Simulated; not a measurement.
## Si14H22: geometry relaxation (part 1 of 2)

System: Si14H22 (Si14H24 off disc), multiplicity 3.
Method: UKS PBE-D4/def2-SVP.

The geometry: PBE-D4/def2-SVP start.

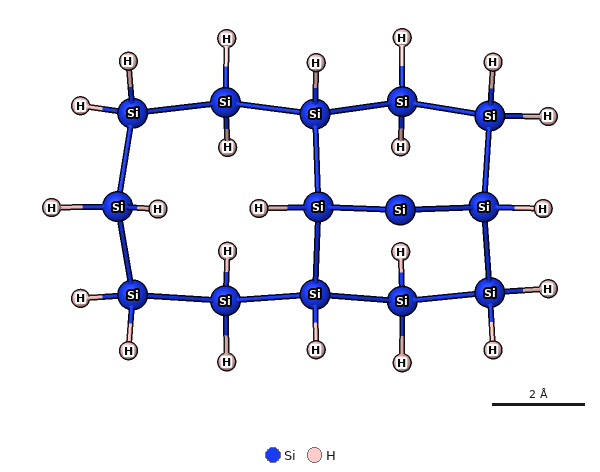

The input geometry (ball-and-stick view, seen on its broad side).

Key numbers

- outcome: converged
- total energy: −110554.9835 eV
- mean-field energy: −110552.9977 eV
- dispersion energy: −1.9858 eV
- ⟨S²⟩: 2.005
- HOMO (either spin): −4.61 eV
- LUMO (either spin): −4.27 eV
- largest force (length of the vector) at the end: 0.026 eV/Å
- dipole moment: 0.20 D
- hardware: 2 CPU threads and a GPU, shared host
- wall time: 29 s (CPU time 39 s)
- peak memory: 1.1 GiB

Input file
```yaml
crystal:
  periodic: [false, false, false]
  atoms:
    - {symbol: Si, position_ang: [-4.106130, 1.303861, 0.176987]}
    - {symbol: Si, position_ang: [1.432466, -4.150609, 0.077152]}
    - {symbol: Si, position_ang: [-1.285753, -1.492247, 0.187414]}
    - {symbol: Si, position_ang: [1.466758, -1.462427, 3.025275]}
    - {symbol: Si, position_ang: [1.491251, 1.287956, 0.188329]}
    - {symbol: Si, position_ang: [-1.309318, 4.104615, 0.177645]}
    - {symbol: Si, position_ang: [4.151975, -1.428049, 0.076283]}
    - {symbol: Si, position_ang: [-2.826092, -0.230435, -1.069179]}
    - {symbol: Si, position_ang: [-2.917732, 2.913664, 1.419635]}
    - {symbol: Si, position_ang: [-0.114524, -2.957453, -1.226258]}
    - {symbol: Si, position_ang: [2.724227, -2.721028, 1.446839]}
    - {symbol: Si, position_ang: [0.227707, 2.827209, -1.067873]}
    - {symbol: Si, position_ang: [2.956798, 0.118178, -1.226202]}
    - {symbol: Si, position_ang: [0.177313, -0.177116, 1.493401]}
    - {symbol: H, position_ang: [-5.009957, 2.037780, -0.784229]}
    - {symbol: H, position_ang: [-4.984001, 0.520641, 1.121920]}
    - {symbol: H, position_ang: [2.353389, -5.003535, -0.761855]}
    - {symbol: H, position_ang: [0.643309, -5.071986, 0.975244]}
    - {symbol: H, position_ang: [-2.073252, -2.349006, 1.153678]}
    - {symbol: H, position_ang: [2.347447, 2.075849, 1.154754]}
    - {symbol: H, position_ang: [-2.044359, 5.006984, -0.784099]}
    - {symbol: H, position_ang: [-0.528062, 4.984055, 1.122737]}
    - {symbol: H, position_ang: [5.004983, -2.348329, -0.763350]}
    - {symbol: H, position_ang: [5.073393, -0.638313, 0.973816]}
    - {symbol: H, position_ang: [-3.779745, -1.202829, -1.723045]}
    - {symbol: H, position_ang: [-2.083929, 0.484745, -2.166668]}
    - {symbol: H, position_ang: [-3.925808, 3.920252, 1.921838]}
    - {symbol: H, position_ang: [-2.275302, 2.271814, 2.619517]}
    - {symbol: H, position_ang: [-1.094158, -3.913776, -1.860482]}
    - {symbol: H, position_ang: [0.569995, -2.185847, -2.322276]}
    - {symbol: H, position_ang: [3.651627, -3.646922, 2.206305]}
    - {symbol: H, position_ang: [-0.485754, 2.084331, -2.166005]}
    - {symbol: H, position_ang: [1.199031, 3.782517, -1.720910]}
    - {symbol: H, position_ang: [2.184944, -0.566853, -2.321731]}
    - {symbol: H, position_ang: [3.911955, 1.098562, -1.861009]}
    - {symbol: H, position_ang: [-0.724692, 0.723746, 2.306431]}
basis:
  gaussian: {orbitals: def2-SVP}
magnetization: {spin_polarized: true, initial_magnetization: 2}
hamiltonian: {xc: pbe, dispersion: d4}
scf: {lower_state_search: "off"}
output: {orbitals: {seedname: orbitals}}
relax: {f_tol: 0.03, max_steps: 70}
```

Command:
```bash
dft run in.yaml --threads 2 --pin off --events-out ev --progress --plain --max-ram 22528MiB --backend cuda --devices 0, --max-vram 18GiB
```

The program's output
```
Functional definition: PBE
  name "PBE"
  cite "Perdew, Burke & Ernzerhof, Phys. Rev. Lett. 77, 3865 (1996) doi:10.1103/PhysRevLett.77.3865"
  parent pbe
  parameter kappa = 0.804
  parameter beta = 0.06672455060314922
  exchange = pbe_x(kappa = kappa, mu = beta*pi^2/3)
  correlation = pbe_c(beta = beta)
these checks for a lower state are left out or cut short: stability, starts, cluster_reference, orbital_swaps, neighbouring_geometries, increment
4020 factors; their error is unknown
mean field evaluation 1: about -110548.8203 eV, gradient 2.1e1 eV
mean field evaluation 2: about -110548.4422 eV, gradient 2.1e1 eV
mean field evaluation 4: about -110553.1244 eV, gradient 3.0e0 eV
mean field evaluation 8: about -110553.1829 eV, gradient 6.3e-1 eV
mean field evaluation 16: about -110552.7524 eV, gradient 9.5e-4 eV
mean field -110552.75242942 eV, -4062.7387164342 hartree, gradient 5.1e-6 eV, S^2 2.004898; 0 other end points of the search recorded, 0 dependent functions left out
the calculation of the forces begins
reference -110552.75250593 eV, -4062.7387192458 hartree; 110, 108 occupied and 252, 254 virtual orbitals, 4020 factors
relax step   1: F+E_penalty+E_count = -110554.73798240 eV  Δ(F+E_penalty+E_count) = +0.000e0 eV  max|allowed force component| = 1.227e0 eV/Å  Δτ_max = 0.0000 Å  (21 SCF iters, accepted)
these checks for a lower state are left out or cut short: stability, starts, cluster_reference, orbital_swaps, neighbouring_geometries, increment
4020 factors; their error is unknown
mean field evaluation 32: about -110552.9178 eV, gradient 3.1e-6 eV
mean field -110552.91784710 eV, -4062.7447954218 hartree, gradient 3.1e-6 eV, S^2 2.005111; 0 other end points of the search recorded, 0 dependent functions left out
the calculation of the forces begins
reference -110552.91792378 eV, -4062.7447982397 hartree; 110, 108 occupied and 252, 254 virtual orbitals, 4020 factors
relax step   2: F+E_penalty+E_count = -110554.91060982 eV  Δ(F+E_penalty+E_count) = -1.726e-1 eV  max|allowed force component| = 2.216e-1 eV/Å  Δτ_max = 0.1947 Å  (20 SCF iters, accepted)
these checks for a lower state are left out or cut short: stability, starts, cluster_reference, orbital_swaps, neighbouring_geometries, increment
4020 factors; their error is unknown
mean field -110552.98345505 eV, -4062.7472064695 hartree, gradient 3.0e-6 eV, S^2 2.005229; 0 other end points of the search recorded, 0 dependent functions left out
the calculation of the forces begins
reference -110552.98353173 eV, -4062.7472092873 hartree; 110, 108 occupied and 252, 254 virtual orbitals, 4020 factors
relax step   3: F+E_penalty+E_count = -110554.96814211 eV  Δ(F+E_penalty+E_count) = -5.753e-2 eV  max|allowed force component| = 6.388e-2 eV/Å  Δτ_max = 0.2000 Å  (20 SCF iters, accepted)
these checks for a lower state are left out or cut short: stability, starts, cluster_reference, orbital_swaps, neighbouring_geometries, increment
4020 factors; their error is unknown
mean field -110552.98826559 eV, -4062.7473832534 hartree, gradient 2.3e-6 eV, S^2 2.005288; 0 other end points of the search recorded, 0 dependent functions left out
the calculation of the forces begins
reference -110552.98834218 eV, -4062.7473860682 hartree; 110, 108 occupied and 252, 254 virtual orbitals, 4020 factors
relax step   4: F+E_penalty+E_count = -110554.97280538 eV  Δ(F+E_penalty+E_count) = -4.663e-3 eV  max|allowed force component| = 8.879e-2 eV/Å  Δτ_max = 0.0830 Å  (20 SCF iters, accepted)
these checks for a lower state are left out or cut short: stability, starts, cluster_reference, orbital_swaps, neighbouring_geometries, increment
4020 factors; their error is unknown
mean field -110552.99473944 eV, -4062.7476211632 hartree, gradient 2.0e-6 eV, S^2 2.005288; 0 other end points of the search recorded, 0 dependent functions left out
the calculation of the forces begins
reference -110552.99481599 eV, -4062.7476239762 hartree; 110, 108 occupied and 252, 254 virtual orbitals, 4020 factors
relax step   5: F+E_penalty+E_count = -110554.97974311 eV  Δ(F+E_penalty+E_count) = -6.938e-3 eV  max|allowed force component| = 1.178e-2 eV/Å  Δτ_max = 0.0523 Å  (20 SCF iters, accepted)
these checks for a lower state are left out or cut short: stability, starts, cluster_reference, orbital_swaps, neighbouring_geometries, increment
4020 factors; their error is unknown
mean field -110552.99693900 eV, -4062.7477019957 hartree, gradient 2.2e-6 eV, S^2 2.005295; 0 other end points of the search recorded, 0 dependent functions left out
the calculation of the forces begins
reference -110552.99701547 eV, -4062.7477048059 hartree; 110, 108 occupied and 252, 254 virtual orbitals, 4020 factors
relax step   6: F+E_penalty+E_count = -110554.98236293 eV  Δ(F+E_penalty+E_count) = -2.620e-3 eV  max|allowed force component| = 2.180e-2 eV/Å  Δτ_max = 0.0614 Å  (19 SCF iters, accepted)
these checks for a lower state are left out or cut short: stability, starts, cluster_reference, orbital_swaps, neighbouring_geometries, increment
4020 factors; their error is unknown
mean field evaluation 64: about -110552.9976 eV, gradient 2.1e-4 eV
mean field -110552.99758047 eV, -4062.7477255691 hartree, gradient 2.3e-6 eV, S^2 2.005296; 0 other end points of the search recorded, 0 dependent functions left out
the calculation of the forces begins
reference -110552.99765683 eV, -4062.7477283753 hartree; 110, 108 occupied and 252, 254 virtual orbitals, 4020 factors
relax step   7: F+E_penalty+E_count = -110554.98340056 eV  Δ(F+E_penalty+E_count) = -1.038e-3 eV  max|allowed force component| = 2.241e-2 eV/Å  Δτ_max = 0.0387 Å  (19 SCF iters, accepted)
```

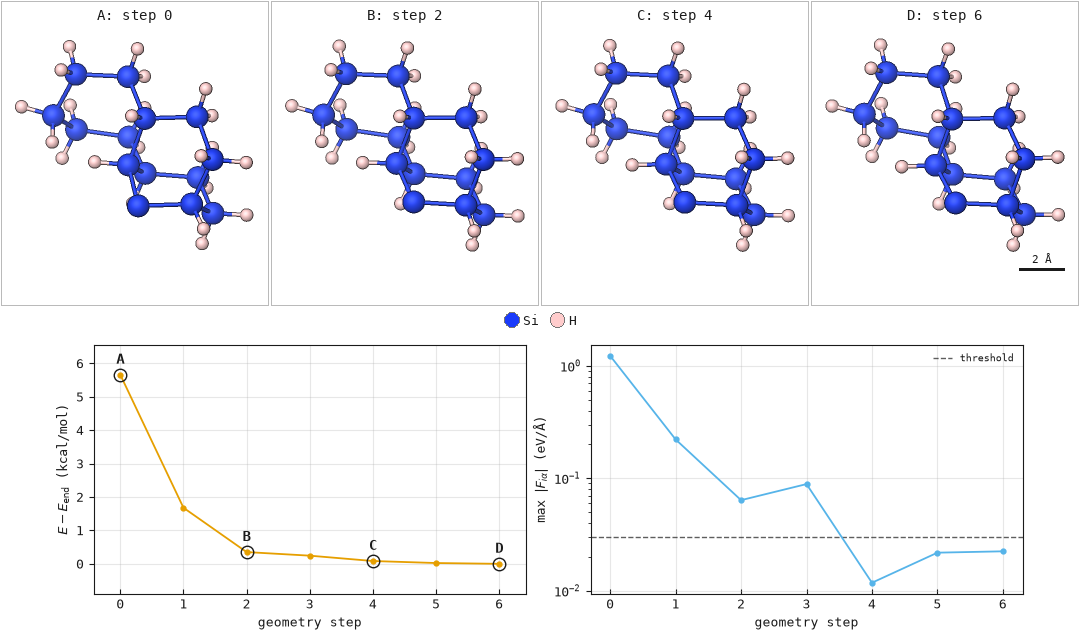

Frames of the relaxation (ball-and-stick view, seen at a tilt) above the curves, on which the letters mark them (the first geometry is step 0 here and step 1 in the log).

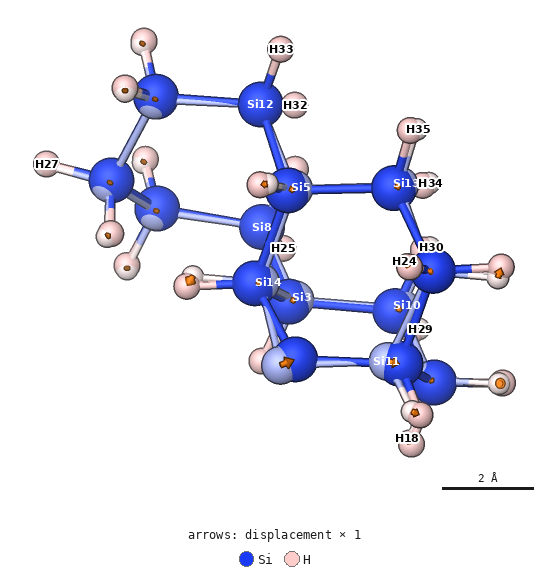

Start (faint) and end (solid) with the displacements as orange arrows, at true length (ball-and-stick view, seen at a tilt). The two geometries are laid on each other by the best rigid fit. After 6 geometry steps the energy has fallen by 5.66 kcal/mol. The largest force component goes from 1.2 to 0.022 eV/Å. Si4 moves most after the best rigid fit: 0.37 Å. By element the largest moves are Si 0.37 Å, H 0.30 Å. Distances before and after: Si4–Si11 2.378 → 2.332 Å, Si2–Si10 2.349 → 2.355 Å. Among the angles that change: Si11–Si4–Si14 98.3° → 116.0°, Si2–Si11–Si4 114.6° → 106.4°, Si4–Si11–Si7 114.5° → 106.4°. (Atoms are counted from 1 in the order of the input.)

```
Total energy: -110554.98347692 eV, -4062.8207059176 hartree
Atom 0 at    -4.137044     1.325966     0.094166 Å, force     0.000564     0.000986    -0.005224 eV/Å
Atom 1 at     1.438434    -4.236728     0.050544 Å, force    -0.002468    -0.016018    -0.007257 eV/Å
Atom 2 at    -1.342727    -1.450890     0.302869 Å, force     0.008847    -0.003157     0.003586 eV/Å
Atom 3 at     1.569732    -1.567729     2.690830 Å, force    -0.017756     0.017848    -0.001833 eV/Å
Atom 4 at     1.449200     1.344651     0.302989 Å, force     0.003198    -0.008916     0.003599 eV/Å
Atom 5 at    -1.331217     4.135652     0.094789 Å, force    -0.001019    -0.000612    -0.005163 eV/Å
Atom 6 at     4.237920    -1.433601     0.049702 Å, force     0.016004     0.002384    -0.007232 eV/Å
Atom 7 at    -2.830034    -0.245179    -1.074989 Å, force    -0.009381    -0.003000     0.008211 eV/Å
Atom 8 at    -2.932661     2.928791     1.330326 Å, force    -0.002461     0.002457     0.013416 eV/Å
Atom 9 at    -0.153492    -2.931260    -1.093252 Å, force    -0.006932     0.010804    -0.003318 eV/Å
Atom 10 at     2.907615    -2.904139     1.326107 Å, force    -0.005191     0.005163    -0.000673 eV/Å
Atom 11 at     0.242023     2.831207    -1.074418 Å, force     0.003088     0.009454     0.008232 eV/Å
Atom 12 at     2.930555     0.157156    -1.093566 Å, force    -0.010779     0.007019    -0.003301 eV/Å
Atom 13 at     0.115677    -0.115535     1.587639 Å, force     0.008668    -0.008693    -0.022411 eV/Å
Atom 14 at    -5.025322     2.052940    -0.886265 Å, force     0.005516    -0.000727    -0.001342 eV/Å
Atom 15 at    -5.027993     0.568555     1.048012 Å, force    -0.002956     0.002640    -0.000218 eV/Å
Atom 16 at     2.192718    -5.100011    -0.934707 Å, force     0.002827     0.001338     0.003287 eV/Å
Atom 17 at     0.704631    -5.144281     1.005721 Å, force     0.002975     0.001024    -0.000415 eV/Å
Atom 18 at    -2.154251    -2.272966     1.276062 Å, force     0.001133     0.002542    -0.000847 eV/Å
Atom 19 at     2.270594     2.156754     1.276278 Å, force    -0.002560    -0.001123    -0.000871 eV/Å
Atom 20 at    -2.059191     5.023204    -0.885551 Å, force     0.000718    -0.005481    -0.001391 eV/Å
Atom 21 at    -0.575245     5.027381     1.049044 Å, force    -0.002609     0.002973    -0.000185 eV/Å
Atom 22 at     5.101427    -2.187116    -0.935941 Å, force    -0.001294    -0.002817     0.003284 eV/Å
Atom 23 at     5.145273    -0.698908     1.004386 Å, force    -0.001027    -0.002927    -0.000410 eV/Å
Atom 24 at    -3.757307    -1.241501    -1.730564 Å, force     0.000829     0.003461     0.000619 eV/Å
Atom 25 at    -2.049473     0.438063    -2.166250 Å, force     0.005621    -0.005275     0.002406 eV/Å
Atom 26 at    -3.929620     3.924265     1.874925 Å, force     0.004873    -0.004856     0.002329 eV/Å
Atom 27 at    -2.266337     2.263146     2.506062 Å, force    -0.003170     0.003140    -0.010634 eV/Å
Atom 28 at    -1.156220    -3.849400    -1.749852 Å, force     0.002031    -0.003583     0.003190 eV/Å
Atom 29 at     0.518722    -2.141464    -2.185538 Å, force    -0.001565     0.003092     0.003340 eV/Å
Atom 30 at     3.791808    -3.786847     2.173187 Å, force     0.005009    -0.005025    -0.000671 eV/Å
Atom 31 at    -0.439758     2.050502    -2.166486 Å, force     0.005253    -0.005645     0.002431 eV/Å
Atom 32 at     1.237481     3.760142    -1.728966 Å, force    -0.003497    -0.000882     0.000605 eV/Å
Atom 33 at     2.141261    -0.515594    -2.185882 Å, force    -0.003087     0.001517     0.003351 eV/Å
Atom 34 at     3.847643     1.160901    -1.750089 Å, force     0.003551    -0.002041     0.003170 eV/Å
Atom 35 at    -0.674822     0.673871     2.598707 Å, force    -0.002953     0.002937     0.008341 eV/Å
Dipole moment:     0.006907    -0.006983    -0.040625 e Å
Checks for a lower state left out: stability, starts, cluster_reference, orbital_swaps, neighbouring_geometries, increment
```

Hardware: one NVIDIA H100 GPU, with 2 threads of AMD EPYC 7R13. The machine and GPU were shared with other jobs. The program was a development build.
